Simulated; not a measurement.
# Zn interstitial in ZnO: how the atoms around it move

A Zn interstitial in ZnO, a crystal with space group P6₃mc: charge state −1, in a supercell of 73 atoms whose total spin moment was set to 1 μB. The atoms were relaxed with PBE.

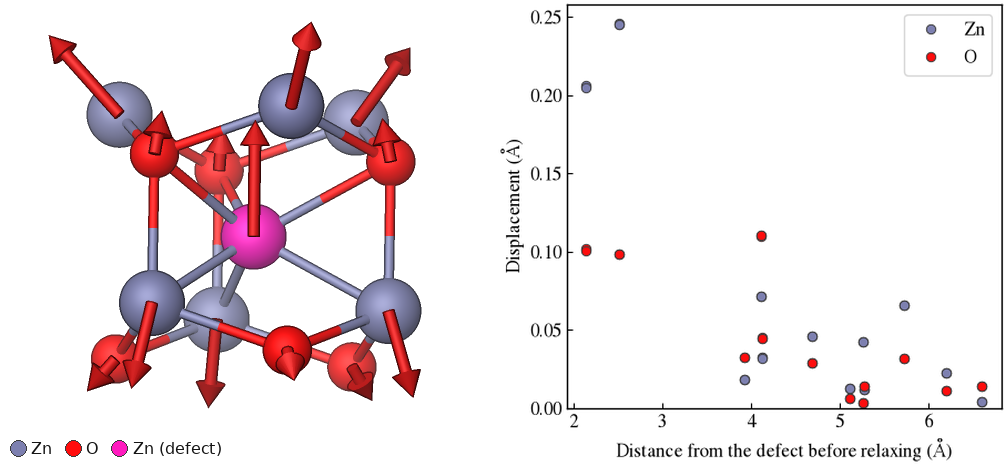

Left: the surroundings of the defect before relaxing, with arrows 6 times as long as the displacements. Right: how far each other atom moves.

The nearest neighbours of the Zn atom are three O and three Zn. Some of them move toward it and others away: O from 2.14 Å to 2.05 Å; Zn from 2.14 Å to 2.44 Å. Most of their motion is sideways. Zn itself leaves the site's centre by 0.26 Å. The largest displacement of another atom is 0.25 Å; beyond 4.9 Å, half the shortest distance between a defect and its periodic image, no atom moves by more than 0.07 Å.

The run (relaxation of atoms, PBE, spin-polarised, Zn37O36, 73 atoms, charge -1, k-mesh 1×1×1, cutoff 420 eV) took 2.2 min on 4 threads of Arm Neoverse V2, shared host.
